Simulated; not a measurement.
# Formation energy of C_Sr in SrO

C on a Sr site (C_Sr) in SrO (Fm3̄m), in a supercell of 54 atoms. The energies are r²SCAN results of an electronic-structure code. Formation energies are given with chemical potentials of the pure elements. For Sr that is the Sr-rich limit. Other conditions shift all charge states alike, by an amount that depends on the compounds of C too. The solid line is the lowest formation energy, dotted lines continue each charge state, and the slope is the charge.

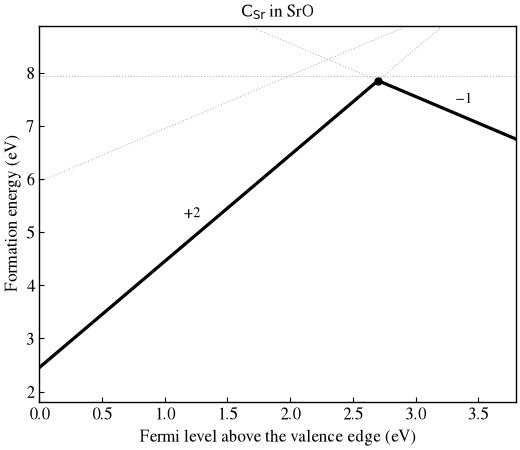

As the Fermi level rises through the gap, the lowest state goes +2 → −1. The transition level is ε(+2/−1) = 2.70 eV, counted from the valence edge. +1 and 0 are never the lowest state: the defect goes from +2 straight to −1, which is called negative-U behaviour.

Charge states from +2 to −1 were run. The corrections for finite cell size reach 0.41 eV. The gap is 3.80 eV in r²SCAN, as a rule still less than the measured one. C is taken from the pure element. If one of its compounds is more stable under these conditions, the defect costs more, by the same amount in every charge state.

Unless a measurement is named, the values are calculated.

Measured cost of this study's runs, whether or not they are used above, all on 8 threads of Arm Neoverse V1, shared host:

| run | level | formula | atoms | charge | k-mesh | cutoff | runs | wall time |
| --- | --- | --- | --- | --- | --- | --- | --- | --- |
| relaxation of atoms | r2SCAN, spin-polarised | Sr26CO27 | 54 | -1 | 1×1×1 | 500 eV | 1 | 7.6 min |
| relaxation of atoms | r2SCAN | Sr26CO27 | 54 | 0 | 1×1×1 | 500 eV | 1 | 2.6 min |
| relaxation of atoms | r2SCAN, spin-polarised | Sr26CO27 | 54 | +1 | 1×1×1 | 500 eV | 1 | 11 min |
| relaxation of atoms | r2SCAN | Sr26CO27 | 54 | +2 | 1×1×1 | 500 eV | 1 | 5.7 min |
| relaxation of atoms | r2SCAN, spin-polarised | Sr26CO27 | 54 | +2 | 1×1×1 | 500 eV | 1 | 10 min |
| SCF | r2SCAN | SrO | 2 in the unit cell | 0 | 1×1×1 | 500 eV | 1 | 11 s |
| SCF and bands | r2SCAN | SrO | 2 | 0 | 9×9×9 | 500 eV | 2 | 1.1 s each |
| SCF and fields at the nuclei, from a saved state | r2SCAN, spin-polarised | Sr26CO27 | 54 | -1 | 2×2×2 | 500 eV | 1 | 3.8 min |
| SCF, from a saved state | r2SCAN | Sr26CO27 | 54 | 0 | 2×2×2 | 500 eV | 5 | 70 to 76 s each |
| SCF and fields at the nuclei, from a saved state | r2SCAN, spin-polarised | Sr26CO27 | 54 | +1 | 2×2×2 | 500 eV | 1 | 2.7 min |
| SCF, from a saved state | r2SCAN | Sr26CO27 | 54 | +2 | 2×2×2 | 500 eV | 1 | 75 s |
| SCF and fields at the nuclei, from a saved state | r2SCAN, spin-polarised | Sr26CO27 | 54 | +2 | 2×2×2 | 500 eV | 1 | 4.5 min |
| SCF | r2SCAN | SrO | 54 | 0 | 2×2×2 | 500 eV | 1 | 20 s |
| place-levels (post-processing) | r2SCAN | Sr26CO27 | 54 | 0 | – | – | 1 | 0.73 s |

Each time is that of one step. Some steps read the files of earlier runs, which need not all be listed here.
